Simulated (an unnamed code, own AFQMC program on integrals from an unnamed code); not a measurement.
# BCN (triplet): quantum Monte Carlo beside coupled cluster at angle B1–C2–N3 = 103.4°, cc-pVDZ

Aim: compute BCN (triplet) with auxiliary-field quantum Monte Carlo on the same integrals as coupled cluster, and set the energies side by side.

Computed with the unnamed code, Gaussian basis, and an in-house AFQMC program on its integrals; all values are calculated. Level: cc-pVDZ, frozen cores.

To be run: PBE (unrestricted); r2SCAN (unrestricted); PBE0 (unrestricted); B3LYP (unrestricted); wB97M-V (unrestricted); B2PLYP (unrestricted); CCSD(T) on ROHF; CCSDT(Q) on ROHF; Phaseless AFQMC, CISD trial on ROHF; Phaseless AFQMC, single-determinant trial on ROHF; Free-projection AFQMC, CISD trial on ROHF; CCSD(T) on UHF; CCSDT(Q) on UHF; Phaseless AFQMC, CISD trial on UHF; Phaseless AFQMC, single-determinant trial on UHF; Free-projection AFQMC, CISD trial on UHF.

1 further run of the same task is left out (it didn't finish). Runs told in other sessions of the task aren't counted.

**1. The geometry**

The geometry derives from a PBE0/def2-TZVP stationary point (not a proven minimum). One angle is set to the value named; bond lengths are kept.

3 atoms, charge 0, spin multiplicity 3.

Atoms are counted from 1 here; the program's logs count them from 0.

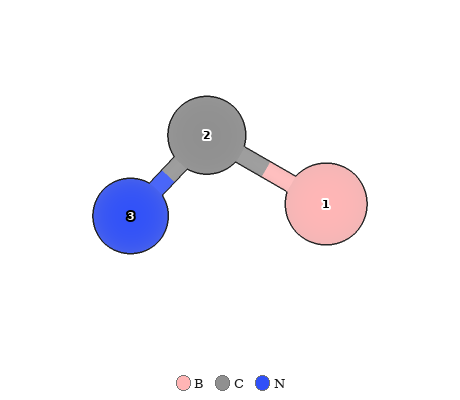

The geometry (boron pink, carbon grey, nitrogen blue); atoms are numbered from 1 in the order of the file.

Coordinates:

```xyz
3

B     0.3597    0.0000    1.1532
C    -0.5395    0.0000    0.0146
N     0.1849    0.0000   -0.9026
```

**2. PBE (unrestricted)**

Contents of in.yaml:

```yaml
crystal:
  periodic: [false, false, false]
  atoms:
    - {symbol: B, position_ang: [0.359717, 0.000000, 1.153181]}
    - {symbol: C, position_ang: [-0.539459, 0.000000, 0.014627]}
    - {symbol: N, position_ang: [0.184939, 0.000000, -0.902619]}
basis:
  gaussian: {orbitals: cc-pVDZ}
magnetization: {spin_polarized: true, initial_magnetization: 2}
hamiltonian: {xc: {name: PBE}}
output: {orbitals: {seedname: orbitals}}
```

Run with:

```console
dft run in.yaml --threads 1 --pin off --events-out ev --progress --plain --max-ram 1382MiB
```

Output:

```text
Functional definition: PBE
  name "PBE"
  cite "Perdew, Burke & Ernzerhof, Phys. Rev. Lett. 77, 3865 (1996) doi:10.1103/PhysRevLett.77.3865"
  parent pbe
  parameter kappa = 0.804
  parameter beta = 0.06672455060314922
  exchange = pbe_x(kappa = kappa, mu = beta*pi^2/3)
  correlation = pbe_c(beta = beta)
532 factors; their error is unknown
mean field evaluation 1: about -3186.1040 eV, gradient 3.4e1 eV
mean field evaluation 2: about -3091.9433 eV, gradient 1.2e2 eV
mean field evaluation 4: about -3190.9069 eV, gradient 2.2e1 eV
mean field evaluation 8: about -3192.9145 eV, gradient 6.4e-2 eV
mean field evaluation 16: about -3192.8861 eV, gradient 9.3e-5 eV
mean field evaluation 32: about -3192.0072 eV, gradient 6.5e-3 eV
mean field -3192.88605716 eV, -117.3363983846 hartree, gradient 2.5e-5 eV, S^2 2.009932; 4 other end points of the search recorded, 0 dependent functions left out
reference -3192.88608088 eV, -117.3363992565 hartree; 10, 8 occupied and 32, 34 virtual orbitals, 532 factors
Total energy: -3192.88608088 eV, -117.3363992565 hartree
```

Run time: 0.69 s. Hardware: 1 thread of AMD EPYC 9R45 (Zen 5), shared host.

From the report: ⟨S²⟩ of the determinant 2.010 (pure triplet: 2.00).

**3. r2SCAN (unrestricted)**

Edit in.yaml of step 2 so:

```diff
@@ -9,3 +9,2 @@
 magnetization: {spin_polarized: true, initial_magnetization: 2}
-hamiltonian: {xc: {name: PBE}}
-output: {orbitals: {seedname: orbitals}}
+hamiltonian: {xc: {name: r2SCAN}}
```

The command is unchanged.

Output:

```text
Functional definition: r2SCAN
  name "r2SCAN"
  cite "Furness, Kaplan, Ning, Perdew & Sun, J. Phys. Chem. Lett. 11, 8208 (2020) doi:10.1021/acs.jpclett.0c02405"
  cite "Furness, Kaplan, Ning, Perdew & Sun, J. Phys. Chem. Lett. 11, 9248 (2020) doi:10.1021/acs.jpclett.0c03077"
  parent r2scan
  parameter k0 = 0.174
  parameter k1 = 0.065
  parameter a1 = 4.9479
  exchange = r2scan_x(k0 = k0, k1 = k1, a1 = a1)
  correlation = r2scan_c
532 factors; their error is unknown
mean field evaluation 1: about -3189.2083 eV, gradient 3.2e1 eV
mean field evaluation 2: about -3118.0186 eV, gradient 1.0e2 eV
mean field evaluation 4: about -3194.0912 eV, gradient 1.7e1 eV
mean field evaluation 8: about -3195.3216 eV, gradient 6.8e-2 eV
mean field evaluation 16: about -3195.2995 eV, gradient 2.2e-4 eV
mean field evaluation 32: about -3193.7856 eV, gradient 8.5e0 eV
mean field -3195.29949879 eV, -117.4250907288 hartree, gradient 5.4e-5 eV, S^2 2.018403; 3 other end points of the search recorded, 0 dependent functions left out
reference -3195.29950653 eV, -117.4250910132 hartree; 10, 8 occupied and 32, 34 virtual orbitals, 532 factors
Total energy: -3195.29950653 eV, -117.4250910132 hartree
```

It took 1.1 s on 1 thread of AMD EPYC 9R45 (Zen 5), shared host.

From the report: ⟨S²⟩ of the determinant 2.018 (pure triplet: 2.00).

**4. PBE0 (unrestricted)**

Edit in.yaml of step 3 so:

```diff
@@ -9,2 +9,3 @@
 magnetization: {spin_polarized: true, initial_magnetization: 2}
-hamiltonian: {xc: {name: r2SCAN}}
+hamiltonian: {xc: {name: PBE0}}
+output: {orbitals: {seedname: orbitals}}
```

The command is unchanged.

Output:

```text
Functional definition: PBE0
  name "PBE0"
  cite "Adamo & Barone, J. Chem. Phys. 110, 6158 (1999) doi:10.1063/1.478522"
  cite "Perdew, Burke & Ernzerhof, Phys. Rev. Lett. 77, 3865 (1996) doi:10.1103/PhysRevLett.77.3865"
  parent pbe
  parameter a = 0.25
  parameter kappa = 0.804
  parameter beta = 0.06672455060314922
  exchange = (1 - a)*pbe_x(kappa = kappa, mu = beta*pi^2/3) + a*exact_x
  correlation = pbe_c(beta = beta)
404 factors; integrals over basis functions are off by at most 6.5e-4 eV
mean field evaluation 1: about -3187.4580 eV, gradient 2.9e1 eV
mean field evaluation 2: about -3147.6205 eV, gradient 8.5e1 eV
mean field evaluation 4: about -3192.4906 eV, gradient 9.0e0 eV
mean field evaluation 8: about -3193.0066 eV, gradient 5.2e-1 eV
mean field evaluation 16: about -3193.0090 eV, gradient 8.1e-4 eV
mean field -3193.00899948 eV, -117.3409164317 hartree, gradient 3.4e-5 eV, S^2 2.017738; 1 other end points of the search recorded, 0 dependent functions left out
reference -3193.00901735 eV, -117.3409170884 hartree; 10, 8 occupied and 32, 34 virtual orbitals, 404 factors
Total energy: -3193.00901735 eV, -117.3409170884 hartree
```

Run time: 0.39 s. Hardware: 1 thread of AMD EPYC 9R45 (Zen 5), shared host.

From the report: ⟨S²⟩ of the determinant 2.018 (pure triplet: 2.00).

**5. B3LYP (unrestricted)**

Edit in.yaml of step 4 so:

```diff
@@ -9,3 +9,2 @@
 magnetization: {spin_polarized: true, initial_magnetization: 2}
-hamiltonian: {xc: {name: PBE0}}
-output: {orbitals: {seedname: orbitals}}
+hamiltonian: {xc: {name: B3LYP}}
```

The command is unchanged.

Output, shortened:

```text
Functional definition: B3LYP
  name "B3LYP"
  cite "Stephens, Devlin, Chabalowski & Frisch, J. Phys. Chem. 98, 11623 (1994) doi:10.1021/j100096a001"
  cite "Becke, Phys. Rev. A 38, 3098 (1988) doi:10.1103/PhysRevA.38.3098"
  cite "Lee, Yang & Parr, Phys. Rev. B 37, 785 (1988) doi:10.1103/PhysRevB.37.785"
  cite "Vosko, Wilk & Nusair, Can. J. Phys. 58, 1200 (1980) doi:10.1139/p80-159"
[...]
404 factors; integrals over basis functions are off by at most 6.5e-4 eV
[...]
mean field -3196.94838450 eV, -117.4856861610 hartree, gradient 3.8e-5 eV, S^2 2.012999; 1 other end points of the search recorded, 0 dependent functions left out
reference -3196.94854344 eV, -117.4856920017 hartree; 10, 8 occupied and 32, 34 virtual orbitals, 404 factors
Total energy: -3196.94854344 eV, -117.4856920017 hartree
```

It took 0.39 s on 1 thread of AMD EPYC 9R45 (Zen 5), shared host.

From the report: ⟨S²⟩ of the determinant 2.013 (pure triplet: 2.00).

**6. wB97M-V (unrestricted)**

Edit in.yaml of step 5 so:

```diff
@@ -9,2 +9,3 @@
 magnetization: {spin_polarized: true, initial_magnetization: 2}
-hamiltonian: {xc: {name: B3LYP}}
+hamiltonian: {xc: {name: wB97M-V}}
+output: {orbitals: {seedname: orbitals}}
```

The command is unchanged.

Output, shortened:

```text
Functional definition: wB97M-V
  name "wB97M-V"
  cite "Mardirossian & Head-Gordon, J. Chem. Phys. 144, 214110 (2016) doi:10.1063/1.4952647"
  cite "Becke, J. Chem. Phys. 107, 8554 (1997) doi:10.1063/1.475007"
  cite "Vydrov & Van Voorhis, J. Chem. Phys. 133, 244103 (2010) doi:10.1063/1.3521275"
  # Of w^i u^j: cxij and so on, Table III.
[...]
  gx(w, u) = 1 - cx + cx01*u + cx10*w
  gss(w, u) = css00 + css04*u^4 + css10*w + css20*w^2 + css43*w^4*u^3
  gos(w, u) = cos00 + cos10*w + (cos20 + cos21*u)*w^2 + (cos60 + cos61*u)*w^6
[...]
      + integral(e_c_pw_mod_opposite_spin*gos(b97_w_opposite, b97_u_opposite)) + vv10(b, c)
404 factors; integrals over basis functions are off by at most 6.5e-4 eV
115 factors; integrals over basis functions are off by at most 3.9e-6 eV
[...]
mean field -3195.88699632 eV, -117.4466808648 hartree, gradient 3.9e-5 eV, S^2 2.012300; 1 other end points of the search recorded, 0 dependent functions left out
reference -3195.88702111 eV, -117.4466817758 hartree; 10, 8 occupied and 32, 34 virtual orbitals, 404 factors
Total energy: -3195.88702111 eV, -117.4466817758 hartree
```

Run time: 1.2 s. Hardware: 1 thread of AMD EPYC 9R45 (Zen 5), shared host.

From the report: ⟨S²⟩ of the determinant 2.012 (pure triplet: 2.00).

**7. B2PLYP (unrestricted)**

Edit in.yaml of step 6 so:

```diff
@@ -9,3 +9,3 @@
 magnetization: {spin_polarized: true, initial_magnetization: 2}
-hamiltonian: {xc: {name: wB97M-V}}
-output: {orbitals: {seedname: orbitals}}
+hamiltonian: {xc: {name: B2PLYP}}
+correlation: {electrons: outside_noble_gas}
```

Launched as before.

Output, shortened:

```text
Functional definition: B2PLYP
  name "B2PLYP"
  cite "Grimme, J. Chem. Phys. 124, 034108 (2006) doi:10.1063/1.2148954"
  cite "Becke, Phys. Rev. A 38, 3098 (1988) doi:10.1103/PhysRevA.38.3098"
  cite "Lee, Yang & Parr, Phys. Rev. B 37, 785 (1988) doi:10.1103/PhysRevB.37.785"
[...]
404 factors; integrals over basis functions are off by at most 6.5e-4 eV
[...]
mean field -3190.94732895 eV, -117.2651514371 hartree, gradient 6.2e-6 eV, S^2 2.035064; 2 other end points of the search recorded, 0 dependent functions left out
3 core orbitals not correlated: weight in the atoms' cores, before any rotation towards them, 1.000 or more for the frozen orbitals, at most 0.000 for the correlated occupied ones
reference -3190.94743004 eV, -117.2651551520 hartree; 7, 5 occupied and 32, 34 virtual orbitals, 404 factors
second order -10.47845688 eV of doubles, -0.00000000 eV of singles
Total energy: -3193.77661339 eV, -117.3691257226 hartree
```

It took 0.54 s on 1 thread of AMD EPYC 9R45 (Zen 5), shared host.

From the report: ⟨S²⟩ of the determinant 2.035 (pure triplet: 2.00).

**8. CCSD(T) on ROHF**

Edit in.yaml of step 7 so:

```diff
@@ -8,4 +8,3 @@
   gaussian: {orbitals: cc-pVDZ}
-magnetization: {spin_polarized: true, initial_magnetization: 2}
-hamiltonian: {xc: {name: B2PLYP}}
-correlation: {electrons: outside_noble_gas}
+magnetization: {spin_polarized: false, initial_magnetization: 2}
+correlation: {method: ccsd_t, electrons: outside_noble_gas, hamiltonian_folder: ham}
```

Launched as before.

Output, shortened:

```text
Functional definition: HF
  name "HF"
  cite "Fock, Z. Phys. 61, 126 (1930) doi:10.1007/BF01340294"
  parent pbe
[...]
404 factors; integrals over basis functions are off by at most 6.5e-4 eV
[...]
mean field -3178.95401240 eV, -116.8244051834 hartree, gradient 9.0e-6 eV, S^2 2.000000; 5 other end points of the search recorded, 0 dependent functions left out
[...]
determinant -3178.95401240 eV, -116.8244051834 hartree, with singles and doubles -3187.74920653 eV, -117.1476226058 hartree
determinant -3177.98524792 eV, -116.7888037452 hartree, with singles and doubles -3186.82894943 eV, -117.1138037813 hartree
3 core orbitals not correlated: weight in the atoms' cores, before any rotation towards them, 1.000 or more for the frozen orbitals, at most 0.000 for the correlated occupied ones
reference -3178.95401240 eV, -116.8244051834 hartree; 7, 5 occupied and 32, 34 virtual orbitals, 404 factors
second order -8.31045228 eV of doubles, -0.04887905 eV of singles
cycle   1  -8.79581534 eV  change   -6.2e-4 eV  update   1.9e-3
[...]
cycle   8  -8.79718835 eV  change    5.2e-7 eV  update   4.7e-6
perturbative correction -0.42226030 eV, -0.0155177797 hartree
Total energy: -3188.17346105 eV, -117.1632136720 hartree
```

Run time: 1.1 s. Hardware: 1 thread of AMD EPYC 9R45 (Zen 5), shared host.

From the report: correlation -9.2194 eV; T1 0.032; largest double amplitude 0.06.

This run also writes the integrals to the folder ham.

**9. CCSDT(Q) on ROHF**

Edit in.yaml of step 8 so:

```diff
@@ -9,2 +9,2 @@
 magnetization: {spin_polarized: false, initial_magnetization: 2}
-correlation: {method: ccsd_t, electrons: outside_noble_gas, hamiltonian_folder: ham}
+correlation: {method: ccsdt_q, electrons: outside_noble_gas}
```

Launched as before.

Output, shortened:

```text
Functional definition: HF
  name "HF"
  cite "Fock, Z. Phys. 61, 126 (1930) doi:10.1007/BF01340294"
  parent pbe
[...]
788 factors; integrals over basis functions are off by at most 1.3e-7 eV
[...]
mean field -3178.95405719 eV, -116.8244068294 hartree, gradient 5.1e-6 eV, S^2 2.000000; 5 other end points of the search recorded, 0 dependent functions left out
[...]
determinant -3178.95405719 eV, -116.8244068294 hartree, with singles and doubles -3187.74924320 eV, -117.1476239535 hartree
determinant -3177.98529374 eV, -116.7888054290 hartree, with singles and doubles -3186.82898672 eV, -117.1138051517 hartree
3 core orbitals not correlated: weight in the atoms' cores, before any rotation towards them, 1.000 or more for the frozen orbitals, at most 0.000 for the correlated occupied ones
reference -3178.95405719 eV, -116.8244068294 hartree; 7, 5 occupied and 32, 34 virtual orbitals, 788 factors
second order -8.31045596 eV of doubles, -0.04887928 eV of singles
cycle   1  -8.31531087 eV  change    4.6e-2 eV  update   1.1e-1
[...]
cycle  20  -9.23882190 eV  change    4.4e-7 eV  update   1.1e-6
perturbative correction -0.04752419 eV, -0.0017464817 hartree
Total energy: -3188.24040328 eV, -117.1656737536 hartree
```

Wall time 15 s (1 thread of AMD EPYC 9R45 (Zen 5), shared host); peak memory 0.54 GiB.

From the report: correlation -9.2863 eV; T1 0.033; largest double amplitude 0.07.

**10. Phaseless AFQMC, CISD trial on ROHF**

It reads the integrals that the CCSD(T) run on this determinant wrote.

Run with:

```console
afqmc ham --method phaseless --trial cisd --walkers 60 --populations 1 --least-time 40 --time-step 0.005 --steps-per-block 50 --equilibration-blocks 28 --max-blocks 300 --target-error 0.00042 --factor-cut 1e-05 --start spin_pure --seed 802 --release-times 0.24,0.51,0.99,1.62,2.4 --release-step 0.03 --release-every 4 --taylor-order 6
```

Output:

```text
orbitals 39  electrons 7 5  factors 310 of 404
reference energy -116.82440518 Eh
CCSD correlation -0.32329062 Eh in 13 cycles, weight of the determinant in the CISD state 0.8518
energy of the start -117.147696 Eh
 block  time / (1/Eh)  mean weight  energy / Eh
     1     0.250  0.9992  -117.143177
     2     0.500  0.9988  -117.147284
     3     0.750  1.0011  -117.152699
     4     1.000  0.9981  -117.152370
     5     1.250  1.0020  -117.159891
     6     1.500  0.9991  -117.159538
     7     1.750  0.9982  -117.157338
     8     2.000  0.9988  -117.156559
     9     2.250  1.0014  -117.168787
    10     2.500  0.9979  -117.179753
    17     4.250  1.0002  -117.181167
    25     6.250  1.0025  -117.236737
    33     8.250  0.9971  -117.176331
    41    10.250  1.0022  -117.170286
    49    12.250  0.9978  -117.152814
    57    14.250  0.9998  -117.154521
    65    16.250  0.9951  -117.162488
    73    18.250  0.9973  -117.159903
    81    20.250  0.9985  -117.174927
    89    22.250  1.0032  -117.165247
    97    24.250  0.9992  -117.169512
   105    26.250  1.0020  -117.154896
   113    28.250  0.9995  -117.155022
   121    30.250  1.0004  -117.179957
   129    32.250  0.9996  -117.149838
   137    34.250  0.9996  -117.155497
   145    36.250  1.0025  -117.153778
   153    38.250  1.0002  -117.170981
   161    40.250  1.0035  -117.181877
   169    42.250  1.0013  -117.161579
   177    44.250  1.0020  -117.161615
   185    46.250  1.0017  -117.152511
   193    48.250  1.0015  -117.174905
   201    50.250  1.0003  -117.161553
   209    52.250  1.0031  -117.155361
   217    54.250  0.9986  -117.152956
   225    56.250  0.9995  -117.161674
   233    58.250  1.0005  -117.165382
   241    60.250  1.0020  -117.185950
   249    62.250  0.9978  -117.161608
   257    64.250  0.9982  -117.171201
   265    66.250  1.0000  -117.151063
   273    68.250  0.9995  -117.176486
   281    70.250  0.9994  -117.165014
   289    72.250  0.9980  -117.163578
   297    74.250  1.0015  -117.157896
   305    76.250  1.0036  -117.150214
   313    78.250  1.0005  -117.158580
   321    80.250  1.0003  -117.171520
blocks merged  error / Eh  count
     1  0.000590  300
     2  0.000713  150
     4  0.000867  75
     8  0.001021  37
    16  0.000902  18
    32  0.000674  9
released: time / (1/Eh)  energy / Eh  error  mean overlap
  0.24  -117.164596  0.001114  0.9984
  0.51  -117.165287  0.000991  0.9915
  0.99  -117.166312  0.000856  0.9838
  1.62  -117.166733  0.000971  0.9624
  2.40  -117.165240  0.001026  0.9640
energy -117.164633 +/- 0.001021 Eh
```

Energy -3188.2121 ± 0.0278 eV. Caveats: constraint bias not in the error; error above the target.

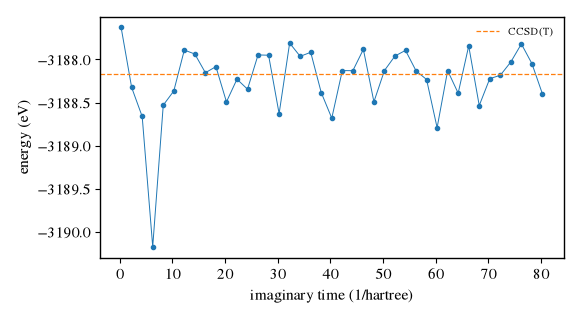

Block energies along the walk.

**11. Phaseless AFQMC, single-determinant trial on ROHF**

It reads the integrals that the CCSD(T) run on this determinant wrote.

Run with:

```console
afqmc ham --method phaseless --trial hf --walkers 120 --populations 1 --least-time 40 --time-step 0.005 --steps-per-block 20 --equilibration-blocks 112 --max-blocks 600 --target-error 0.00126 --factor-cut 1e-05 --start spin_pure --seed 9670 --taylor-order 6
```

Output:

```text
orbitals 39  electrons 7 5  factors 310 of 404
reference energy -116.82440518 Eh
CCSD correlation -0.32329062 Eh in 13 cycles, weight of the determinant in the CISD state 0.8518
energy of the start -116.824406 Eh
 block  time / (1/Eh)  mean weight  energy / Eh
     1     0.100  1.0017  -116.900281
     2     0.200  1.0009  -116.949998
     3     0.300  1.0029  -116.978917
     4     0.400  1.0008  -117.030549
     5     0.500  1.0007  -117.044739
     6     0.600  1.0003  -117.079337
     7     0.700  1.0022  -117.077310
     8     0.800  1.0005  -117.071435
     9     0.900  1.0003  -117.100786
    10     1.000  0.9970  -117.104829
    18     1.800  1.0017  -117.164441
    35     3.500  0.9986  -117.170579
    52     5.200  1.0017  -117.115937
    69     6.900  1.0019  -117.175674
    86     8.600  1.0036  -117.140572
   103    10.300  1.0005  -117.212007
   120    12.000  0.9983  -117.224065
   137    13.700  1.0005  -117.191425
   154    15.400  0.9975  -117.140543
   171    17.100  0.9993  -117.147101
   188    18.800  1.0037  -117.276664
   205    20.500  1.0015  -117.230645
   222    22.200  1.0010  -117.148792
   239    23.900  0.9998  -117.149810
   256    25.600  0.9967  -117.128529
   273    27.300  0.9999  -117.136892
   290    29.000  0.9979  -117.164614
   307    30.700  1.0005  -117.137009
   324    32.400  0.9987  -117.141827
   341    34.100  0.9998  -117.116131
   358    35.800  1.0000  -117.136453
   375    37.500  0.9989  -117.163016
   392    39.200  0.9996  -117.147017
   409    40.900  1.0006  -117.134036
   426    42.600  0.9994  -117.163365
   443    44.300  1.0014  -117.147945
   460    46.000  1.0005  -117.163191
   477    47.700  0.9983  -117.159194
   494    49.400  1.0003  -117.216617
   511    51.100  0.9988  -117.110109
   528    52.800  1.0008  -117.153833
   545    54.500  0.9994  -117.207869
   562    56.200  1.0025  -117.262772
   579    57.900  1.0000  -117.163999
   596    59.600  1.0017  -117.159068
   613    61.300  1.0018  -117.149498
   630    63.000  1.0006  -117.160290
   647    64.700  0.9975  -117.165964
   664    66.400  0.9982  -117.124895
   681    68.100  0.9989  -117.120373
   698    69.800  1.0005  -117.175859
blocks merged  error / Eh  count
     1  0.001228  600
     2  0.001640  300
     4  0.002111  150
     8  0.002629  75
    16  0.003010  37
    32  0.003861  18
    64  0.004184  9
energy -117.162487 +/- 0.003861 Eh
```

Energy -3188.1537 ± 0.1051 eV. The run doesn't count as converged. Caveats: constraint bias not in the error; error not settled; error above the target.

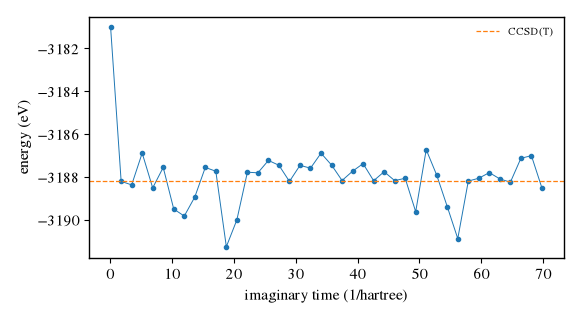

Block energies along the walk.

**12. Free-projection AFQMC, CISD trial on ROHF**

It reads the integrals that the CCSD(T) run on this determinant wrote.

Run with:

```console
afqmc ham --method free --trial cisd --walkers 60 --time-step 0.03 --max-blocks 80 --target-error 0.00042 --factor-cut 1e-05 --seed 4029 --times 0,0.21,0.42,0.81,1.2,1.8,2.4,3 --taylor-order 8
```

Output:

```text
orbitals 39  electrons 7 5  factors 310 of 404
reference energy -116.82440518 Eh
CCSD correlation -0.32329062 Eh in 13 cycles, weight of the determinant in the CISD state 0.8518
repeat  energy at the last time / Eh  error
    10  -117.168335  0.002574
    20  -117.165590  0.002462
    30  -117.164280  0.001688
    40  -117.165482  0.001484
    50  -117.165625  0.001308
    60  -117.165932  0.001322
    70  -117.165292  0.001279
    80  -117.165120  0.001172
time / (1/Eh)  energy / Eh  error  mean overlap
  0.00  -117.147928  0.000332  1.1744
  0.21  -117.156719  0.000455  1.1701
  0.42  -117.160069  0.000459  1.1741
  0.81  -117.162928  0.000514  1.1829
  1.20  -117.163878  0.000726  1.1968
  1.80  -117.163808  0.000750  1.2123
  2.40  -117.164237  0.000921  1.2208
  3.00  -117.165120  0.001172  1.2246
energy -117.165120 +/- 0.001172 Eh
```

Energy -3188.2253 ± 0.0319 eV. Caveats: remainder of the start not in the error; error above the target.

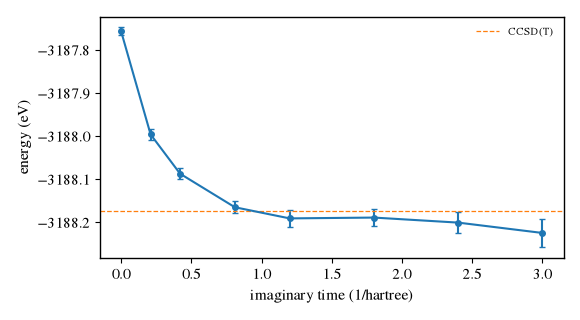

Energy against projection time, with error bars.

[end of part 1 of 2]
